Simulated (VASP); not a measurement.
**Gap, carriers and strain in Cu2O**

The runs below take Cu2O at its given cell and follow the band edges through several levels. The start is a cell from a database of measured crystal structures.

Main program and level: VASP 6.6.1; PBEsol; plane waves and PAW (Cu, O), in the first sound run; inputs show where later runs differ.

**What experiment says.**

For Cu2O, cuprite (literature value for bulk), “Importance of surface oxygen vacancies for ultrafast hot carrier relaxation and transport in Cu2O” (2021, arxiv:2103.03167) quotes earlier work: band gap (direct band gap, experimental column) 2.17 eV.

The database entry behind the starting cell differs from later determinations by our own check (0.1 to 0.3 % short, probably kX units), so it need not match the best structure at ambient conditions.

## 1. Set-up

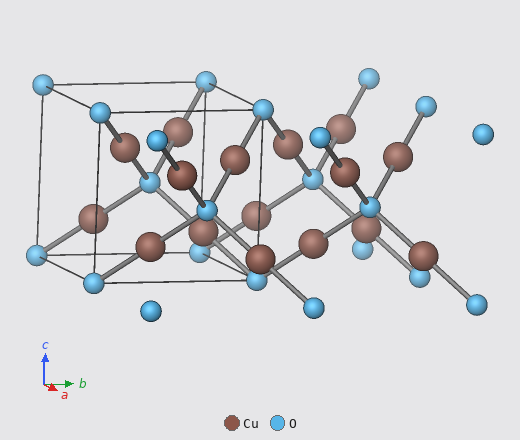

Start, viewed slightly off an axis; copper brown, oxygen blue. 2×2×1 cells are drawn. Bonds to atoms that aren't drawn are left out. Some periodic images of atoms are drawn too.

## 2. Relaxation of the atoms

The cell is kept as given; the atoms are relaxed first, so that no residual force shifts the band edges.

INCAR reads:

```
SYSTEM = Cu2O
PREC = Accurate
ENCUT = 520
EDIFF = 1E-06
NELM = 100
ISMEAR = 0
SIGMA = 0.02
LREAL = .FALSE.
ALGO = Normal
GGA = PS
NBANDS = 34
LORBIT = 11
LWAVE = .FALSE.
LCHARG = .FALSE.
KPAR = 4
IBRION = 2
NSW = 40
ISIF = 2
EDIFFG = -0.005
```

POSCAR reads:

```
Cu2O
1.0
    4.2600000000      0.0000000000      0.0000000000
    0.0000000000      4.2600000000      0.0000000000
    0.0000000000      0.0000000000      4.2600000000
Cu O
4 2
Direct
    0.2500000000      0.2500000000      0.2500000000
    0.2500000000      0.7500000000      0.7500000000
    0.7500000000      0.7500000000      0.2500000000
    0.7500000000      0.2500000000      0.7500000000
    0.0000000000      0.0000000000      0.0000000000
    0.5000000000      0.5000000000      0.5000000000
```

KPOINTS reads:

```
Automatic mesh
0
Gamma
6 6 6
0 0 0
```

PAW data sets: Cu and O (PBE family, release 64).

Command:

```console
> mpirun -np 4 vasp_std
```

What it wrote:

```text
[banner, memory and clock lines left out]
running    4 mpi-ranks, on    1 nodes
 distrk:  each k-point on    1 cores,    4 groups
 distr:  one band on    1 cores,    1 groups

 POSCAR found type information on POSCAR CuO
 POSCAR found :  2 types and       6 ions
|                                                                             |
|               ----> ADVICE to this user running VASP <----                  |
|                                                                             |
|     You enforced a specific xc type in the INCAR file but a different       |
|     [... a line on the potential file left out ...]
|     I HOPE YOU KNOW WHAT YOU ARE DOING!                                     |
|                                                                             |

 LDA part: xc-table for (Slater+PW92), standard interpolation
 POSCAR, INCAR and KPOINTS ok, starting setup
 FFT: planning ... GRIDC
 FFT: planning ... GRID_SOFT
 FFT: planning ... GRID
 WAVECAR not read
 entering main loop
       N       E                     dE             d eps       ncg     rms          rms(c)
DAV:   1     0.536206336680E+03    0.53621E+03   -0.25558E+04  1360   0.259E+03
DAV:   2     0.596410079497E+02   -0.47657E+03   -0.46162E+03  1370   0.479E+02
DAV:   3    -0.298263388762E+02   -0.89467E+02   -0.86142E+02  1876   0.229E+02
DAV:   4    -0.361622653014E+02   -0.63359E+01   -0.62287E+01  2084   0.682E+01
DAV:   5    -0.362329743073E+02   -0.70709E-01   -0.70619E-01  1922   0.894E+00    0.193E+01
DAV:   6    -0.338618191684E+02    0.23712E+01   -0.70183E+01  1754   0.158E+02    0.135E+01
DAV:   7    -0.298652118034E+02    0.39966E+01   -0.16624E+01  1772   0.101E+02    0.329E+00
DAV:   8    -0.299729722425E+02   -0.10776E+00   -0.22075E+00  1856   0.980E+00    0.157E+00
DAV:   9    -0.299456981176E+02    0.27274E-01   -0.14293E-01  1896   0.502E+00    0.901E-01
DAV:  10    -0.299328817325E+02    0.12816E-01   -0.71767E-02  1880   0.498E+00    0.277E-01
DAV:  11    -0.299315575161E+02    0.13242E-02   -0.71164E-03  2098   0.109E+00    0.487E-02
DAV:  12    -0.299315580820E+02   -0.56588E-06   -0.71194E-04  1718   0.269E-01    0.319E-02
DAV:  13    -0.299315546036E+02    0.34784E-05   -0.21459E-04  1808   0.232E-01    0.152E-02
DAV:  14    -0.299315510551E+02    0.35485E-05   -0.22487E-05  1840   0.104E-01    0.424E-03
DAV:  15    -0.299315508029E+02    0.25225E-06   -0.81546E-07   788   0.167E-02
   1 F= -.29931551E+02 E0= -.29931551E+02  d E =-.299316E+02
 curvature:   0.00 expect dE= 0.000E+00 dE for cont linesearch  0.000E+00
 trial: gam= 0.00000 g(F)=  0.839E-56 g(S)=  0.000E+00 ort = 0.000E+00 (trialstep = 0.100E+01)
 search vector abs. value=  0.100E-09
 reached required accuracy - stopping structural energy minimisation
```

Elapsed: 8.8 s, on 4 MPI ranks of AMD EPYC 9R45, shared host; peak memory 0.68 GiB.

Lines that name or quote the potential files are left out of all logs, and their timing lines are given in words.

Parts of OUTCAR (step 2):

```text
ion  position               nearest neighbor table
   1  0.250  0.250  0.250-   5 1.84   6 1.84
   2  0.250  0.750  0.750-   5 1.84   6 1.84
   3  0.750  0.750  0.250-   5 1.84   6 1.84
   4  0.750  0.250  0.750-   5 1.84   6 1.84
   5  0.000  0.000  0.000-   1 1.84   2 1.84   3 1.84   4 1.84
   6  0.500  0.500  0.500-   1 1.84   2 1.84   3 1.84   4 1.84

  LATTYP: Found a simple cubic cell.
 ALAT       =     4.2600000000

 Subroutine GETGRP returns: Found 48 space group operations
 (whereof 24 operations were pure point group operations)

The static configuration has the point symmetry T_d .
 The point group associated with its full space group is O_h .

 Found     20 irreducible k-points:

   k-points           NKPTS =     20   k-points in BZ     NKDIM =     20   number of bands    NBANDS=     34

   dimension x,y,z NGX =    32 NGY =   32 NGZ =   32
   dimension x,y,z NGXF=    64 NGYF=   64 NGZF=   64

   ENCUT  =  520.0 eV  38.22 Ry    6.18 a.u.   7.92  7.92  7.92*2*pi/ulx,y,z

   NELECT =      56.0000    total number of electrons

 k-points in reciprocal lattice and weights: Automatic mesh
   0.00000000  0.00000000  0.00000000       0.005
   0.16666667  0.00000000  0.00000000       0.028
   0.33333333  0.00000000  0.00000000       0.028
   0.50000000  0.00000000  0.00000000       0.014
   0.16666667  0.16666667  0.00000000       0.056
   0.33333333  0.16666667  0.00000000       0.111
   0.50000000  0.16666667  0.00000000       0.056
   0.33333333  0.33333333  0.00000000       0.056
   0.50000000  0.33333333  0.00000000       0.056
[...]
0.50000000  0.50000000  0.33333333       0.028
   0.50000000  0.50000000  0.50000000       0.005

 average (electrostatic) potential at core
       1 -65.9193       2 -65.9193       3 -65.9193       4 -65.9193       5 -72.0215
       6 -72.0215

 E-fermi :   4.6918

 k-point     1 :       0.0000    0.0000    0.0000
  band No.  band energies     occupation
    ...
     24       3.0396      2.00000
     25       3.0396      2.00000
     26       4.6097      2.00000
     27       4.6097      2.00000
     28       4.6097      2.00000
     29       5.1008      0.00000
     30       5.7863      0.00000
     31       5.7863      0.00000
     32      12.5048      0.00000
     33      12.5048      0.00000
    ...

 k-point     2 :       0.1667    0.0000    0.0000
  band No.  band energies     occupation
    ...
     24       3.0188      2.00000
     25       3.0188      2.00000
     26       3.7377      2.00000
     27       4.5407      2.00000
     28       4.5407      2.00000
     29       5.3440      0.00000
     30       6.2257      0.00000
     31       6.7157      0.00000
     32      12.0273      0.00000
     33      12.3734      0.00000
    ...

 k-point     3 :       0.3333    0.0000    0.0000
  band No.  band energies     occupation
    ...
     24       2.9425      2.00000
     25       3.2091      2.00000
     26       3.2091      2.00000
     27       4.3547      2.00000
     28       4.3547      2.00000
     29       6.0042      0.00000
     30       7.3083      0.00000
     31       7.3266      0.00000
     32      10.5738      0.00000
     33      12.1144      0.00000
    ...

  Total       -1.1697480     -1.1697480     -1.1697480     -0.0000000     -0.0000000      0.0000000
  in kB      -24.2423156    -24.2423156    -24.2423156     -0.0000000     -0.0000000      0.0000000
  external PRESSURE =     -24.2423156 kB  Pullay stress =       0.0000000 kB

  energy-cutoff  :      520.00
  volume of cell :       77.31
      direct lattice vectors                 reciprocal lattice vectors
     4.260000000  0.000000000  0.000000000     0.234741784  0.000000000  0.000000000
     0.000000000  4.260000000  0.000000000     0.000000000  0.234741784  0.000000000
     0.000000000  0.000000000  4.260000000     0.000000000  0.000000000  0.234741784

 POSITION                                       TOTAL-FORCE (eV/Angst)
 -----------------------------------------------------------------------------------
      1.06500      1.06500      1.06500         0.000000      0.000000      0.000000
      1.06500      3.19500      3.19500        -0.000000      0.000000     -0.000000
      3.19500      3.19500      1.06500         0.000000     -0.000000      0.000000
      3.19500      1.06500      3.19500        -0.000000      0.000000     -0.000000
      0.00000      0.00000      0.00000        -0.000000     -0.000000     -0.000000
      2.13000      2.13000      2.13000        -0.000000     -0.000000     -0.000000
 -----------------------------------------------------------------------------------
    total drift:                               -0.000000      0.000000      0.000000

  FREE ENERGIE OF THE ION-ELECTRON SYSTEM (eV)
  ---------------------------------------------------
  free  energy   TOTEN  =       -29.9315508029 eV

  energy  without entropy=      -29.9315508028  energy(sigma->0) =      -29.93155080

 reached required accuracy - stopping structural energy minimisation

 total charge
# of ion       s       p       d       tot
------------------------------------------
    1        0.428   0.331   9.222   9.980
    2        0.428   0.331   9.222   9.980
    3        0.428   0.331   9.222   9.980
    4        0.428   0.331   9.222   9.980
    5        1.538   3.465   0.000   5.004
    6        1.538   3.465   0.000   5.004
--------------------------------------------------
tot          4.788   8.253  36.887  49.928

[... 3 further parts left out ...]
```

CONTCAR:

```
Cu2O
   1.00000000000000
     4.2599999999999998    0.0000000000000000    0.0000000000000000
     0.0000000000000000    4.2599999999999998    0.0000000000000000
     0.0000000000000000    0.0000000000000000    4.2599999999999998
  Cu              O
     4     2
Direct
     0.2500000000000000    0.2500000000000000    0.2500000000000000
     0.2500000000000000    0.7500000000000000    0.7500000000000000
     0.7500000000000000    0.7500000000000000    0.2500000000000000
     0.7500000000000000    0.2500000000000000    0.7500000000000000
     0.0000000000000000    0.0000000000000000    0.0000000000000000
     0.5000000000000000    0.5000000000000000    0.5000000000000000
```

The gap is read on the k-mesh alone, so it is an upper bound where the band edges lie off the mesh. The PAW data sets were made with PBE, which is usual practice but a small mismatch for other functionals. The run keeps the 48 symmetry operations of its start, so it cannot find a distortion of lower symmetry.

The forces vanish from the start, and no atom moves.

This step gave:

| Quantity | Value |
| --- | --- |
| SCF cycles | 15 |
| electrons | 56 |
| bands | 34 |
| irreducible k-points | 20 |
| symmetry operations | 48 |
| free energy (TOTEN) | -29.93 eV |
| Fermi energy | 4.692 eV |
| pressure | -2.424 GPa |
| metallic | no |
| valence top at k | 0, 0, 0 |
| conduction bottom at k | 0, 0, 0 |
| least direct gap at k | 0, 0, 0 |
| gap on the k-mesh | 0.4911 eV |
| least direct gap on the k-mesh | 0.4911 eV |

## 3. Bands on a dense mesh

A dense even mesh and a path are solved together, since either alone can miss a band edge.

Changes to INCAR since step 2:

```diff
@@ -10,3 +10,3 @@
 GGA = PS
-NBANDS = 34
+NBANDS = 44
 LORBIT = 11
@@ -15,5 +15,2 @@
 KPAR = 4
-IBRION = 2
-NSW = 40
 ISIF = 2
-EDIFFG = -0.005
```

POSCAR is that of step 2.

KPOINTS reads:

```
Automatic mesh
0
Gamma
10 10 10
0 0 0
```

KPOINTS_OPT reads:

```
Line mode
24
Line-mode
Reciprocal
  0.00000000   0.00000000   0.00000000 GAMMA
  0.00000000   0.50000000   0.00000000 X

  0.00000000   0.50000000   0.00000000 X
  0.50000000   0.50000000   0.00000000 M

  0.50000000   0.50000000   0.00000000 M
  0.00000000   0.00000000   0.00000000 GAMMA

  0.00000000   0.00000000   0.00000000 GAMMA
  0.50000000   0.50000000   0.50000000 R

  0.50000000   0.50000000   0.50000000 R
  0.00000000   0.50000000   0.00000000 X

  0.50000000   0.50000000   0.00000000 M
  0.50000000   0.50000000   0.50000000 R
```

Command:

```console
> mpirun -np 4 vasp_std
```

What it wrote:

```text
[banner, memory and clock lines left out]
running    4 mpi-ranks, on    1 nodes
 distrk:  each k-point on    1 cores,    4 groups
 distr:  one band on    1 cores,    1 groups

 POSCAR found type information on POSCAR CuO
 POSCAR found :  2 types and       6 ions
 [... a notice as in an earlier step ...]

 LDA part: xc-table for (Slater+PW92), standard interpolation
 POSCAR, INCAR and KPOINTS ok, starting setup
 FFT: planning ... GRIDC
 FFT: planning ... GRID_SOFT
 FFT: planning ... GRID
 WAVECAR not read
 entering main loop
       N       E                     dE             d eps       ncg     rms          rms(c)
DAV:   1     0.556306933009E+03    0.55631E+03   -0.23520E+04  4976   0.200E+03
DAV:   2     0.643773564347E+02   -0.49193E+03   -0.45205E+03  4928   0.412E+02
DAV:   3    -0.303065998514E+02   -0.94684E+02   -0.87805E+02  5236   0.190E+02
DAV:   4    -0.361548901692E+02   -0.58483E+01   -0.57634E+01  6812   0.570E+01
DAV:   5    -0.362375227197E+02   -0.82633E-01   -0.82565E-01  6336   0.713E+00    0.193E+01
DAV:   6    -0.339456073087E+02    0.22919E+01   -0.43887E+01  6384   0.122E+02    0.135E+01
DAV:   7    -0.299486058926E+02    0.39970E+01   -0.12787E+01  6664   0.796E+01    0.281E+00
DAV:   8    -0.299660158256E+02   -0.17410E-01   -0.96341E-01  6888   0.605E+00    0.152E+00
DAV:   9    -0.299377755661E+02    0.28240E-01   -0.55671E-02  6196   0.269E+00    0.539E-01
DAV:  10    -0.299332949840E+02    0.44806E-02   -0.18371E-02  6856   0.198E+00    0.167E-01
DAV:  11    -0.299330891433E+02    0.20584E-03   -0.17993E-03  7308   0.480E-01    0.619E-02
DAV:  12    -0.299330268588E+02    0.62285E-04   -0.25117E-04  6776   0.167E-01    0.150E-02
DAV:  13    -0.299330277008E+02   -0.84200E-06   -0.49427E-05  6968   0.860E-02    0.625E-03
DAV:  14    -0.299330274482E+02    0.25254E-06   -0.43638E-06  5112   0.311E-02
   1 F= -.29933027E+02 E0= -.29933027E+02  d E =-.382831E-27
 Start KPOINTS_OPT (optional k-point list driver)
k-point batch [1-56\144]
       N       E                     dE             ncg
DAV:   1     0.332465265765E+05   -0.30556E+05     5060
DAV:   2     0.678921970981E+04   -0.26457E+05     4936
DAV:   3     0.164598159303E+04   -0.51432E+04     5248
DAV:   4     0.133368401623E+04   -0.31230E+03     6388
DAV:   5     0.132937493654E+04   -0.43091E+01     5964
DAV:   6     0.132928148219E+04   -0.93454E-01     6236
DAV:   7     0.132927804949E+04   -0.34327E-02     6096
DAV:   8     0.132927787788E+04   -0.17161E-03     5552
DAV:   9     0.132927786870E+04   -0.91744E-05     4464
DAV:  10     0.132927786760E+04   -0.11001E-05     3348
DAV:  11     0.132927786722E+04   -0.38474E-06     3152
[...]
k-point batch [113-144\144]
       N       E                     dE             ncg
DAV:   1     0.639456904275E+05   -0.37571E+05     2896
DAV:   2     0.488772017618E+05   -0.15068E+05     2816
DAV:   3     0.459853898180E+05   -0.28918E+04     2988
DAV:   4     0.458210738974E+05   -0.16432E+03     3632
DAV:   5     0.458184682227E+05   -0.26057E+01     3400
DAV:   6     0.458184050536E+05   -0.63169E-01     3472
DAV:   7     0.458184025235E+05   -0.25302E-02     3396
DAV:   8     0.458184023900E+05   -0.13350E-03     3192
DAV:   9     0.458184023827E+05   -0.72768E-05     2596
DAV:  10     0.458184023820E+05   -0.70335E-06     1928
```

Wall time 62 s (4 MPI ranks); peak memory 1.4 GiB; 4.1 min of CPU time.

OUTCAR, selected parts (step 3):

```text
 Found     56 irreducible k-points:

   k-points           NKPTS =     56   k-points in BZ     NKDIM =     56   number of bands    NBANDS=     44

   NELECT =      56.0000    total number of electrons

 E-fermi :   4.7535

 k-point     1 :       0.0000    0.0000    0.0000
  band No.  band energies     occupation
    ...
     24       3.0384      2.00000
     25       3.0384      2.00000
     26       4.6081      2.00000
     27       4.6081      2.00000
     28       4.6081      2.00000
     29       5.0991      0.00000
     30       5.7864      0.00000
     31       5.7864      0.00000
     32      12.5040      0.00000
     33      12.5040      0.00000
    ...

 k-point     2 :       0.1000    0.0000    0.0000
  band No.  band energies     occupation
    ...
     24       3.0289      2.00000
     25       3.0289      2.00000
     26       4.1764      2.00000
     27       4.5830      2.00000
     28       4.5830      2.00000
     29       5.1878      0.00000
     30       5.9522      0.00000
     31       6.2487      0.00000
     32      12.2653      0.00000
     33      12.4537      0.00000
    ...

  Total       -1.1245196     -1.1245196     -1.1245196      0.0000000      0.0000000      0.0000000
  in kB      -23.3049850    -23.3049850    -23.3049850      0.0000000      0.0000000      0.0000000
  external PRESSURE =     -23.3049850 kB  Pullay stress =       0.0000000 kB

 POSITION                                       TOTAL-FORCE (eV/Angst)
 -----------------------------------------------------------------------------------
      1.06500      1.06500      1.06500        -0.000000      0.000000     -0.000000
      1.06500      3.19500      3.19500         0.000000      0.000000     -0.000000
      3.19500      3.19500      1.06500         0.000000     -0.000000      0.000000
      3.19500      1.06500      3.19500        -0.000000     -0.000000     -0.000000
      0.00000      0.00000      0.00000         0.000000     -0.000000      0.000000
      2.13000      2.13000      2.13000         0.000000     -0.000000      0.000000
 -----------------------------------------------------------------------------------
    total drift:                               -0.000000      0.000000      0.000000

  FREE ENERGIE OF THE ION-ELECTRON SYSTEM (eV)
  ---------------------------------------------------
  free  energy   TOTEN  =       -29.9330274482 eV

  energy  without entropy=      -29.9330274482  energy(sigma->0) =      -29.93302745

 total charge
# of ion       s       p       d       tot
------------------------------------------
    1        0.428   0.331   9.222   9.980
    2        0.428   0.331   9.222   9.980
    3        0.428   0.331   9.222   9.980
    4        0.428   0.331   9.222   9.980
    5        1.538   3.465   0.000   5.004
    6        1.538   3.465   0.000   5.004
--------------------------------------------------
tot          4.787   8.254  36.886  49.927

[... 7 parts as in an earlier step ...]

[... 6 further parts left out ...]
```

This step gave:

* SCF cycles: 14
* bands: 44
* irreducible k-points: 56
* Fermi energy: 4.753 eV
* pressure: -2.330 GPa
* least gap on mesh and path: 0.4907 eV
* least direct gap on mesh and path: 0.4910 eV

The electronic bands at the labelled points (eV, zero at the valence-band top; v1 is the highest filled band, c1 the lowest empty one):

| point | v4 | v3 | v2 | v1 | c1 | c2 | c3 | c4 |
| --- | --- | --- | --- | --- | --- | --- | --- | --- |
| Γ | -1.57 | 0.00 | 0.00 | 0.00 | 0.49 | 1.18 | 1.18 | 7.90 |
| X | -1.19 | -1.19 | -0.40 | -0.40 | 2.23 | 2.23 | 4.18 | 4.18 |
| M | -1.20 | -1.20 | -0.66 | -0.66 | 1.86 | 1.86 | 3.82 | 3.82 |
| Γ | -1.57 | 0.00 | 0.00 | 0.00 | 0.49 | 1.18 | 1.18 | 7.90 |
| R | -1.02 | -0.57 | -0.57 | -0.57 | 2.40 | 2.40 | 2.40 | 4.85 |
| X | -1.19 | -1.19 | -0.40 | -0.40 | 2.23 | 2.23 | 4.18 | 4.18 |
| jump to M | -1.20 | -1.20 | -0.66 | -0.66 | 1.86 | 1.86 | 3.82 | 3.82 |
| R | -1.02 | -0.57 | -0.57 | -0.57 | 2.40 | 2.40 | 2.40 | 4.85 |

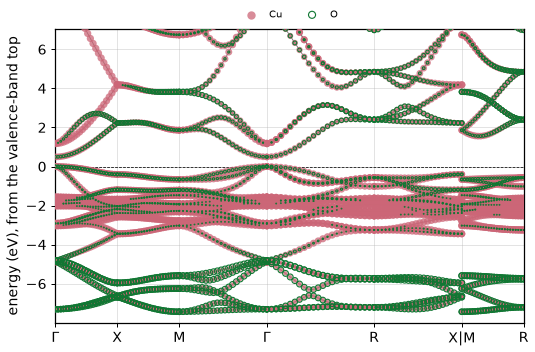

Electronic bands along the path; dots are coloured as in the legend, and their area grows with the weight.

The path shows a direct gap of 0.49 eV (valence top at Γ, conduction bottom at Γ).

(Continued in part 2 of 7.)

[Lines on the potential files, build, host, timing and source positions are cut from VASP's logs without a mark.]

[Logs are printed without paths, hosts, clocks, repeated set-up lines and the standing remarks that a program may print on its own settings, such as how far it seeks lower states.]

[Hosts, paths, dates, database ids (printed as entryN), source tags and the programs' standing remarks are cut or masked in the printed files.]

[In band tables of VASP the shares of atoms and orbitals are scaled to a sum of 1 inside the atoms' spheres.]
